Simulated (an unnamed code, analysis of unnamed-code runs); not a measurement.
**MgO (Fm-3m): V_O (F centre), q = +1**

Wanted: the geometry of V_O (F centre) at charge +1 in MgO (Fm-3m), and the states that it brings. We take a cell of 64 host atoms with 1 O taken out.

Method: plane-wave PAW DFT, PBE; relaxation and single points of a defect supercell at fixed charge in a uniform background, in the unnamed code.

## (1) Set-up

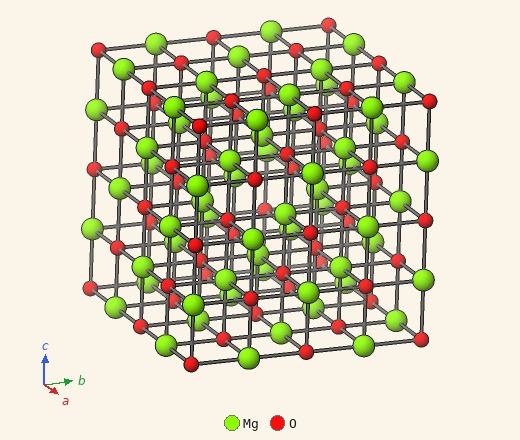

The starting structure, seen slightly off an axis (magnesium green, oxygen red). Some periodic images of atoms are drawn too.

The cell holds 63 atoms: 32 Mg and 31 O. Its edges and angles: a = 8.507 Å, b = 8.507 Å, c = 8.507 Å, α = 90.0°, β = 90.0°, γ = 90.0°. It derives from MgO (space group Fm-3m). Nearest the centre at fractional (0.250, 0.500, 0.500): Mg12 at 2.13 Å, Mg27 at 2.13 Å, Mg28 at 2.13 Å, Mg19 at 2.13 Å, Mg25 at 2.13 Å, Mg56 at 2.13 Å, O14 at 3.01 Å, O8 at 3.01 Å. The cell carries charge +1.

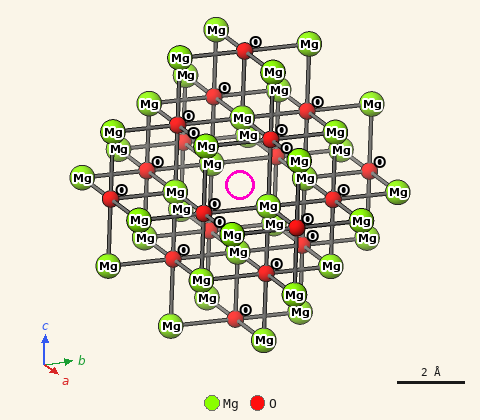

The atoms within 5 Å of the centre. A ring marks the centre wherever it is empty.

As a file:

```xyz
63
Lattice="8.5074 0.0000 0.0000 0.0000 8.5074 0.0000 0.0000 0.0000 8.5074" Properties=species:S:1:pos:R:3 pbc="T T T"
Mg    0.0000    0.0000    0.0000
Mg    0.0000    2.1269    2.1269
Mg    2.1269    0.0000    2.1269
Mg    2.1269    2.1269    0.0000
O     0.0000    0.0000    2.1269
O     0.0000    2.1269    0.0000
O     2.1269    0.0000    0.0000
O     2.1269    2.1269    2.1269
Mg    0.0000    0.0000    4.2537
Mg    0.0000    2.1269    6.3806
Mg    2.1269    0.0000    6.3806
Mg    2.1269    2.1269    4.2537
O     0.0000    0.0000    6.3806
O     0.0000    2.1269    4.2537
O     2.1269    0.0000    4.2537
O     2.1269    2.1269    6.3806
Mg    0.0000    4.2537    0.0000
Mg    0.0000    6.3806    2.1269
Mg    2.1269    4.2537    2.1269
Mg    2.1269    6.3806    0.0000
O     0.0000    4.2537    2.1269
O     0.0000    6.3806    0.0000
O     2.1269    4.2537    0.0000
O     2.1269    6.3806    2.1269
Mg    0.0000    4.2537    4.2537
Mg    0.0000    6.3806    6.3806
Mg    2.1269    4.2537    6.3806
Mg    2.1269    6.3806    4.2537
O     0.0000    4.2537    6.3806
O     0.0000    6.3806    4.2537
O     2.1269    6.3806    6.3806
Mg    4.2537    0.0000    0.0000
Mg    4.2537    2.1269    2.1269
Mg    6.3806    0.0000    2.1269
Mg    6.3806    2.1269    0.0000
O     4.2537    0.0000    2.1269
O     4.2537    2.1269    0.0000
O     6.3806    0.0000    0.0000
O     6.3806    2.1269    2.1269
Mg    4.2537    0.0000    4.2537
Mg    4.2537    2.1269    6.3806
Mg    6.3806    0.0000    6.3806
Mg    6.3806    2.1269    4.2537
O     4.2537    0.0000    6.3806
O     4.2537    2.1269    4.2537
O     6.3806    0.0000    4.2537
O     6.3806    2.1269    6.3806
Mg    4.2537    4.2537    0.0000
Mg    4.2537    6.3806    2.1269
Mg    6.3806    4.2537    2.1269
Mg    6.3806    6.3806    0.0000
O     4.2537    4.2537    2.1269
O     4.2537    6.3806    0.0000
O     6.3806    4.2537    0.0000
O     6.3806    6.3806    2.1269
Mg    4.2537    4.2537    4.2537
Mg    4.2537    6.3806    6.3806
Mg    6.3806    4.2537    6.3806
Mg    6.3806    6.3806    4.2537
O     4.2537    4.2537    6.3806
O     4.2537    6.3806    4.2537
O     6.3806    4.2537    4.2537
O     6.3806    6.3806    6.3806
```

Screening for the image-charge correction: ε∞ = 3.24, ε0 = 11.19, from a response run on this crystal (DFPT, PBE) at that run's own cell.

The cell's shortest repeat is 8.5 Å.

The run is spin-polarised, with the moment locked to 1 μB.

## (2) Relaxation, PBE

Random displacements of about 0.05 Å break the site symmetry at the start, so that the relaxation can reach a distorted minimum if there is one. Forces are taken at the zone centre alone. The cell holds 1 electron fewer than the neutral one, with a uniform background that keeps it neutral on the whole. The electron count is odd, so at least one spin is unpaired; this run locks the moment at 1 μB.

Input file qp1_M1.relax_smeared/input.yaml:

```yaml
crystal:
  lattice:
    - [4.2537018, 0.0, 0.0]
    - [0.0, 4.2537018, 0.0]
    - [0.0, 0.0, 4.2537018]
  atoms:
    - { symbol: Mg, position: [0.0, 0.0, 0.0] }
    - { symbol: Mg, position: [0.0, 0.5, 0.5] }
    - { symbol: Mg, position: [0.5, 0.0, 0.5] }
    - { symbol: Mg, position: [0.5, 0.5, 0.0] }
    - { symbol: O, position: [0.0, 0.0, 0.5] }
    - { symbol: O, position: [0.0, 0.5, 0.0] }
    - { symbol: O, position: [0.5, 0.0, 0.0] }
    - { symbol: O, position: [0.5, 0.5, 0.5] }
  supercell: [2, 2, 2]
  defects: [{ vacancy: 30 }]
total_charge: 1
basis:
  ecutwfc: 420
  xc_grid: 2
hamiltonian:
  xc: pbe
kpoints:
  mp_grid: { grid: [1, 1, 1] }
magnetization:
  spin_polarized: true
  initial_magnetization: 1
  spin_locking: { lock_magnetization: hard }
scf:
  occupations: { method: fermi_dirac, width: 0.01 }
  max_iter: 60
output:
  forces: true
  charged_corrections: { epsilon: 3.24, static_epsilon: 11.19 }
relax:
  f_tol: 0.01
  max_steps: 80
  random_displacement: { amplitude: 0.05, seed: 7 }
checkpoint:
  write: "../qp1_M1.relax_smeared.run"
  compress: false
  write_wavefunctions: true
  write_every: 100000
```

Started as:

```sh
$ dft run input.yaml --threads 4 --pin off --max-ram 7536MiB --backend cpu --events-out ev --progress --plain --runs-dir out
```

Numbers of over 12 decimals in the logs are rounded to 6 here.

Output:

```text
[... repeated set-up lines and file paths are left out, and long positions are rounded to six places ...]
Engine: dft, x86_64-unknown-linux-gnu
Pseudopotentials: kind: paw
Pseudopotential: Mg, paw, valence charge 10, recommended cutoff 420 eV (normal), Mg.paw
Pseudopotential: O, paw, valence charge 6, recommended cutoff 420 eV (normal), O.paw
Functional definition: PBE
  parameter kappa = 0.804
  parameter beta = 0.066725
  exchange = pbe_x(kappa = kappa, mu = beta*pi^2/3)
  correlation = pbe_c(beta = beta)
Crystal: 63 atoms, lattice volume = 615.731 Å³
Basis set: ecut = 420 eV, 12053 PW (Γ), exchange–correlation on 120×120×120 points (8 copies of the dense FFT grid, shifted against one another)
Bands: 316, of which v1, the nominal top of the filled ones, is band 253 counted from 1 (252 counted from 0)
Symmetry: 1 space group operations
k-points: 1
Non-local potential: Mg, projectors of the file, l = 0: 3, l = 1: 2, l = 2: 1
Non-local potential: O, projectors of the file, l = 0: 2, l = 1: 2, l = 2: 1
PAW form: soft (Blöchl's): semilocal exchange-correlation on the pseudo side does not see the compensation charge
PAW one-centre angular grid: Mg, 110 points (default); XC on 64 Gauss nodes
PAW one-centre angular grid: O, 110 points (default); XC on 64 Gauss nodes
Initial density: superposition of atomic densities (chi_scale 0.1, normalization cell, long waves kept (reshape's long-wave potential 0.36 eV rms))
Starting moments: Σ|m| = 1 μB on 63 of 63 sites
Initial wavefunctions: pseudopotential atomic-orbital guess
Functional: x = pbe(κ = 0.804, μ = 0.219515), c = pbe(β = 0.066725)
SCF iter   1: F=—  HF=-79251.281538 eV  |F-HF|=—  |Δ(HF+E_count)|=         —  Δρ=3.92e-2 (↑3.60e-2 ↓3.92e-2)  dr2=1.87e1  dr2_m=7.23e-2  M=1.000 μB ∫|m|=1.025 μB  β_m=0.30  ethr=3.10e-3  ⟨swp⟩=6.0  Hψ=2700  notcnv=0  defer=14
preconditioner: auto → Resta (q_TF=auto, 2.640 Å⁻¹)  ε∞=3.5  [insulator: Δε(μ)=0.967 eV  Ē_g=15.072 eV  σ=0.010 eV  W_gap=1.00  n_scr=178 (ndim 8)  ℏωp=23.6 eV  f_vac=0.000  D(μ)=0.00/eV (n_scr^D=0)  ε∞_Penn≈3.5]
spin=Collinear: Resta preconditioning applied to the charge; magnetization (m = ρ↑ − ρ↓) channel mixes plain (no charge-response kernel on spin).
SCF iter   2: F=—  HF=-79249.325157 eV  |F-HF|=—  |Δ(HF+E_count)|=    1.96e0  Δρ=2.74e-2 (↑2.52e-2 ↓2.74e-2)  dr2=9.75e0  dr2_m=4.06e-2  M=1.000 μB ∫|m|=1.032 μB  β_m=0.63  ethr=3.10e-3  ⟨swp⟩=2.0  Hψ=737  notcnv=0  defer=118
SCF iter   3: F=—  HF=-79249.323951 eV  |F-HF|=—  |Δ(HF+E_count)|=   1.21e-3  Δρ=4.07e-3 (↑4.03e-3 ↓4.07e-3)  dr2=2.72e-1  dr2_m=8.28e-4  M=1.000 μB ∫|m|=1.060 μB  β_m=0.74  ethr=1.93e-3  ⟨swp⟩=2.5  Hψ=966  notcnv=0  defer=118
SCF iter   4: F=—  HF=-79249.462421 eV  |F-HF|=—  |Δ(HF+E_count)|=   1.38e-1  Δρ=1.67e-3 (↑1.58e-3 ↓1.67e-3)  dr2=5.34e-2  dr2_m=3.97e-5  M=1.000 μB ∫|m|=1.062 μB  β_m=0.67  ethr=5.39e-5  ⟨swp⟩=2.5  Hψ=929  notcnv=0  defer=118
SCF iter   5: F=—  HF=-79249.458553 eV  |F-HF|=—  |Δ(HF+E_count)|=   3.87e-3  Δρ=4.84e-4 (↑4.76e-4 ↓4.84e-4)  dr2=3.01e-3  dr2_m=1.39e-5  M=1.000 μB ∫|m|=1.062 μB  β_m=0.80  ethr=1.06e-5  ⟨swp⟩=2.0  Hψ=768  notcnv=0  defer=118
SCF iter   6: F=—  HF=-79249.462219 eV  |F-HF|=—  |Δ(HF+E_count)|=   3.67e-3  Δρ=1.66e-4 (↑1.64e-4 ↓1.66e-4)  dr2=4.06e-4  dr2_m=3.91e-7  M=1.000 μB ∫|m|=1.061 μB  β_m=0.73  ethr=5.96e-7  ⟨swp⟩=2.0  Hψ=772  notcnv=0  defer=118
SCF iter   7: F=—  HF=-79249.462181 eV  |F-HF|=—  |Δ(HF+E_count)|=   3.73e-5  Δρ=5.24e-5 (↑5.11e-5 ↓5.24e-5)  dr2=4.56e-5  dr2_m=4.31e-8  M=1.000 μB ∫|m|=1.061 μB  β_m=0.68  ethr=8.04e-8  ⟨swp⟩=2.0  Hψ=764  notcnv=0  defer=118
SCF iter   8: F=-79249.462202 eV  HF=-79249.462198 eV  |F-HF|=3.61e-6  |Δ(HF+E_count)|=   1.67e-5  Δρ=1.24e-5 (↑1.23e-5 ↓1.24e-5)  dr2=2.05e-6  dr2_m=7.55e-9  M=1.000 μB ∫|m|=1.061 μB  ethr=4.95e-10  ⟨swp⟩=2.0  Hψ=1908  notcnv=0
SCF 1 converged in 8 iterations: F = -79249.462202 eV  dr2 = 2.05e-6
  greatest PAW one-centre occupation: 1.000 electrons in one spin orbital (limit 2), on the Mg atom at site 32 (counted from 0), in its partial waves of l = 0
relax step   1: F+E_penalty+E_count = -79249.46220175 eV  Δ(F+E_penalty+E_count) = +0.000e0 eV  max|allowed force component| = 2.019e0 eV/Å  Δτ_max = 0.0000 Å  (8 SCF iters, dr2 threshold 2.50e-6 eV, accepted)
[... the SCF cycles and remarks between the steps are left out from here to the last step ...]
relax step   2: F+E_penalty+E_count = -79250.60012616 eV  Δ(F+E_penalty+E_count) = -1.138e0 eV  max|allowed force component| = 5.540e-1 eV/Å  Δτ_max = 0.1221 Å  (6 SCF iters, dr2 threshold 1.00e-4 eV, accepted)
relax step   3: F+E_penalty+E_count = -79250.90378157 eV  Δ(F+E_penalty+E_count) = -3.037e-1 eV  max|allowed force component| = 1.282e-2 eV/Å  Δτ_max = 0.0553 Å  (6 SCF iters, dr2 threshold 1.92e-5 eV, accepted)
relax step   4: F+E_penalty+E_count = -79250.90378356 eV  Δ(F+E_penalty+E_count) = -1.991e-6 eV  max|allowed force component| = 1.278e-2 eV/Å  Δτ_max = 0.0000 Å  (4 SCF iters, accepted)
SCF iter   1: F=—  HF=-79250.904182 eV  |F-HF|=—  |Δ(HF+E_count)|=         —  Δρ=9.98e-5 (↑9.12e-5 ↓9.98e-5)  dr2=1.76e-4  dr2_m=3.68e-7  M=1.000 μB ∫|m|=1.050 μB  β_m=0.30  ethr=3.11e-7  ⟨swp⟩=5.5  Hψ=1486  notcnv=0  defer=118
SCF iter   2: F=—  HF=-79250.904164 eV  |F-HF|=—  |Δ(HF+E_count)|=   1.75e-5  Δρ=7.17e-5 (↑6.57e-5 ↓7.17e-5)  dr2=9.05e-5  dr2_m=1.84e-7  M=1.000 μB ∫|m|=1.050 μB  β_m=0.65  ethr=3.48e-8  ⟨swp⟩=1.0  Hψ=728  notcnv=0  defer=118
SCF iter   3: F=—  HF=-79250.904008 eV  |F-HF|=—  |Δ(HF+E_count)|=   1.56e-4  Δρ=1.22e-5 (↑1.18e-5 ↓1.22e-5)  dr2=2.64e-6  dr2_m=1.09e-9  M=1.000 μB ∫|m|=1.050 μB  β_m=0.59  ethr=1.79e-8  ⟨swp⟩=2.0  Hψ=955  notcnv=0  defer=118
SCF iter   4: F=—  HF=-79250.904008 eV  |F-HF|=—  |Δ(HF+E_count)|=   3.99e-7  Δρ=4.00e-6 (↑3.99e-6 ↓4.00e-6)  dr2=2.37e-7  dr2_m=4.31e-10  M=1.000 μB ∫|m|=1.050 μB  β_m=0.79  ethr=5.23e-10  ⟨swp⟩=2.0  Hψ=763  notcnv=0  defer=118
SCF iter   5: F=-79250.904008 eV  HF=-79250.904008 eV  |F-HF|=1.31e-8  |Δ(HF+E_count)|=   6.52e-8  Δρ=1.18e-6 (↑1.10e-6 ↓1.18e-6)  dr2=2.56e-8  dr2_m=2.81e-11  M=1.000 μB ∫|m|=1.050 μB  ethr=1.98e-11  ⟨swp⟩=3.0  Hψ=1650  notcnv=0
SCF 5 converged in 5 iterations: F = -79250.904008 eV  dr2 = 2.56e-8
relax step   5: F+E_penalty+E_count = -79250.90400797 eV  Δ(F+E_penalty+E_count) = -2.244e-4 eV  max|allowed force component| = 7.070e-4 eV/Å  Δτ_max = 0.0016 Å  (5 SCF iters, accepted)
NSCF: frozen V_eff on 1 k-points
the band table was solved once a step of the walk had ended and its energy, with any forces and stress, was formed, with the checks that follow a solve (2289 applications of the Hamiltonian). They found nothing against the state; [...]
SCF converged after 5 iterations
Magnetization: 1.0000 μB (253.0000 up, 252.0000 down)
Absolute magnetization: 1.0496 μB (∫|ρ↑−ρ↓|, with the PAW one-centre terms)
Spin contamination: 0.0025 ħ² per cell (⟨S²⟩ above its minimum at these occupations)
Per-site moments (μB) at R_I (Å): [(0.000322704, 0.874846), (8.522322908983138e-5, 0.877337), (0.00124693, 0.871397), [... 60 left out ...]
Free energy (F): -79250.904008 eV
Harris-Foulkes:  -79250.904008 eV  (|F-HF|=1.31e-8)
Internal energy: -79250.904008 eV  (E = F + TS)
E sigma→0 (E₀):  -79250.904008 eV
Fermi energy:    10.031109 (↑ 10.977500, ↓ 9.174082) eV
--- Per-component energies (eV) ---
  E_band       = -9615.837663
  E_kinetic    = 7971.959337
  E_local      = -52390.331842  (includes V_loc(G=0)·N_el)
  E_nonlocal   = 4519.148845
  E_hartree    = 18228.428051
  E_xc         = -3276.635174
  E_vxc        = -4198.378128  (∫ρ·V_xc dr)
  E_paw        = -14246.502540  (= ΣΔE_a)
  E_vpaw       = -1975.177658  (= ΣTr[D̂ρ^β])
  E_aug_tail   = 0.076608  (compensation charges beyond the density's cutoff)
  E_ewald      = -40057.047294
  E_smearing   = -0.000000  (= −TS)
  E_closure    = -0.000000  (closes the sum)
  E_deformation_potential = 17.657641  (in the stress; not in F)
  Σ components = -79250.904008   (vs F -79250.904008, Δ=0.00e0)
--- Forces (eV/Å), atoms counted from 1 ---
  atom   1  Mg    -0.00005528     0.00005246     0.00001943
  atom   2  Mg    -0.00010966     0.00000866    -0.00011430
  [... 5 atoms left out ...]
  atom   8  O      0.00015195     0.00026148     0.00035842
  [... 3 atoms left out ...]
  atom  12  Mg    -0.00015299     0.00069500     0.00016676
  [... 1 atom left out ...]
  atom  14  O      0.00019793     0.00014900    -0.00008821
  [... 4 atoms left out ...]
  atom  19  Mg    -0.00011109     0.00006933     0.00063228
  [... 4 atoms left out ...]
  atom  24  O     -0.00002587    -0.00044809     0.00029927
  atom  25  Mg     0.00062908     0.00016045    -0.00004606
  [... 1 atom left out ...]
  atom  27  Mg    -0.00017634     0.00003081    -0.00070667
  atom  28  Mg    -0.00007143    -0.00057051     0.00005767
  [... 2 atoms left out ...]
  atom  31  O      0.00011912    -0.00043886    -0.00046247
  [... 24 atoms left out ...]
  atom  56  Mg    -0.00067247    -0.00005299     0.00016564
  [... 7 atoms left out ...]
  max |Σ_I F_I| component: 2.82e-4 eV/Å
--- Charged-cell corrections in eV (Makov–Payne, q = +1.000 e, ε = 11.190) ---
  F (periodic)     = -79250.904008  (uncorrected; the corrections below are reported, never added to it)
  E_corr1          = +0.214585  (monopole, q²α_M/2εL)
  F Makov-Payne    = -79250.689423  (F + E_corr1; no measured alignment; for a localised charge, not one spread in a band: unchecked)
  no potential alignment in this run, which stands beside a crystal: run the host's input off dft write-host-input, and read the two finished runs by dft place-levels (neither reads a slab, a wire or a sheet, whose cell leaves a vacuum)
--- Band table (eV) ---
  k-point 0 ↑: bands = ["-64.8775", "-64.8762", "-64.8762", "-64.8762", [... 308 left out ...] "19.5078", "19.5078", "19.5078", "19.5520"]
  k-point 0 ↓: bands = ["-64.8679", "-64.8666", "-64.8666", "-64.8665", [... 308 left out ...] "19.6122", "19.6122", "19.6383", "19.6384"]
--- Relaxed structure (5 steps of the walk, 5 accepted, 0 SCFs on fresh bases) ---
  F+E_penalty+E_count = -79250.90400797 eV   max|allowed force component| = 7.070e-4 eV/Å
  atoms:
    - { symbol: Mg, position: [-0.000208, -0.000724, -0.000145] }
    - { symbol: Mg, position: [0.000523, 0.249298, 0.249879] }
    [... 5 atoms left out ...]
    - { symbol: O, position: [0.250498, 0.251982, 0.252560] }
    [... 3 atoms left out ...]
    - { symbol: Mg, position: [0.250502, 0.237232, 0.499852] }
    [... 1 atom left out ...]
    - { symbol: O, position: [0.003208, 0.251984, 0.499856] }
    [... 4 atoms left out ...]
    - { symbol: Mg, position: [0.250500, 0.499274, 0.237811] }
    [... 4 atoms left out ...]
    - { symbol: O, position: [0.250500, 0.746570, 0.252562] }
    - { symbol: Mg, position: [-0.011543, 0.499273, 0.499855] }
    [... 1 atom left out ...]
    - { symbol: Mg, position: [0.250502, 0.499275, 0.761899] }
    - { symbol: Mg, position: [0.250499, 0.761318, 0.499855] }
    [... 2 atoms left out ...]
    - { symbol: O, position: [0.250498, 0.746571, 0.747150] }
    [... 24 atoms left out ...]
    - { symbol: Mg, position: [0.512544, 0.499276, 0.499853] }
    [... 7 atoms left out ...]
```

It took 12 s on 4 threads of AMD EPYC 9R45, shared host; peak memory 1.5 GiB.

Step by step:

```
step  energy less that of the first step (eV)  largest force component (eV/Å)
   1                                   0.0000                          2.0195
   2                                  -1.1379                          0.5540
   3                                  -1.4416                          0.0128
   4                                  -1.4416                          0.0128
   5                                  -1.4418                          0.0007
```

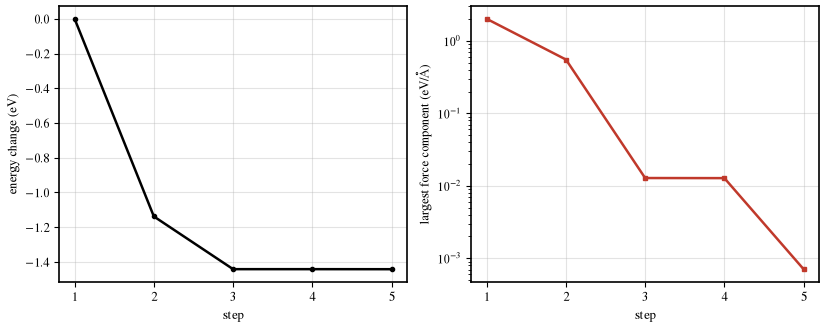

Energy and largest force along the relaxation.

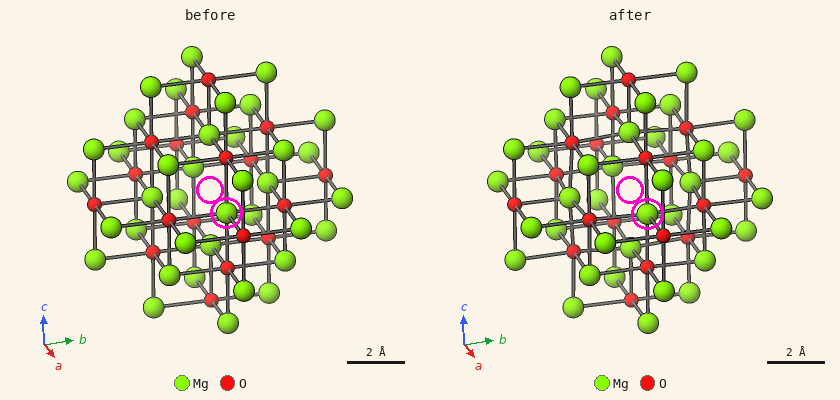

Before and after: the atoms that start within 5 Å of the centre. Mg56, which moves most, is ringed if it is among them. A ring with no atom in it marks the empty centre.

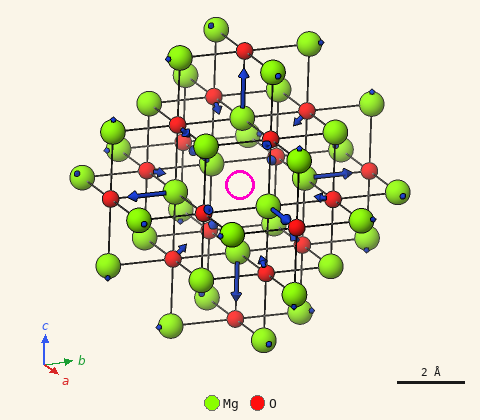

Displacements in the relaxation from the typed sites near the centre, exaggerated, the mean shift taken out; the longest in the cell stands for 0.10 Å. A ring marks the centre wherever it is empty.

The atoms that moved most (Å, from the sites as typed, ahead of the random displacement, the mean shift of all atoms taken out):

```
atom      dx      dy      dz  length
Mg56   0.102   0.000   0.000   0.102
Mg27   0.000   0.000   0.102   0.102
Mg12   0.000  -0.102   0.000   0.102
Mg19   0.000   0.000  -0.102   0.102
Mg28   0.000   0.102   0.000   0.102
Mg25  -0.102   0.000   0.000   0.102
 O45  -0.023   0.023   0.000   0.033
 O14   0.023   0.023   0.000   0.033
```

The largest force component ends at 0.0007 eV/Å, within the tolerance of 0.01 eV/Å. The energy fell by 1.44 eV, counted from the randomly displaced start.

Neighbours of the ideal centre at the end:

```
atom  distance (Å)
Mg28         2.223
Mg25         2.225
Mg27         2.228
Mg19         2.231
Mg56         2.234
Mg12         2.235
 O30         2.968
 O31         2.970
 O29         2.971
 O24         2.972
 O21         2.973
 O61         2.974
 O14         2.977
 O60         2.977
 O16         2.979
 O52         2.979
```

(Part 1 of 2 ends here.)

[Logs are printed without paths, hosts, clocks, repeated set-up lines and the standing remarks that a program may print on its own settings, such as how far it seeks lower states.]

[Hosts, paths, dates, database ids (printed as entryN), source tags and the programs' standing remarks are cut or masked in the printed files.]

[A defect's name tells the site on which it was built; relaxed atoms can leave that site.]

[For some hosts the program warned that the k-mesh of the response run may be too coarse for force constants and the static dielectric constant; such warnings are not shown here.]
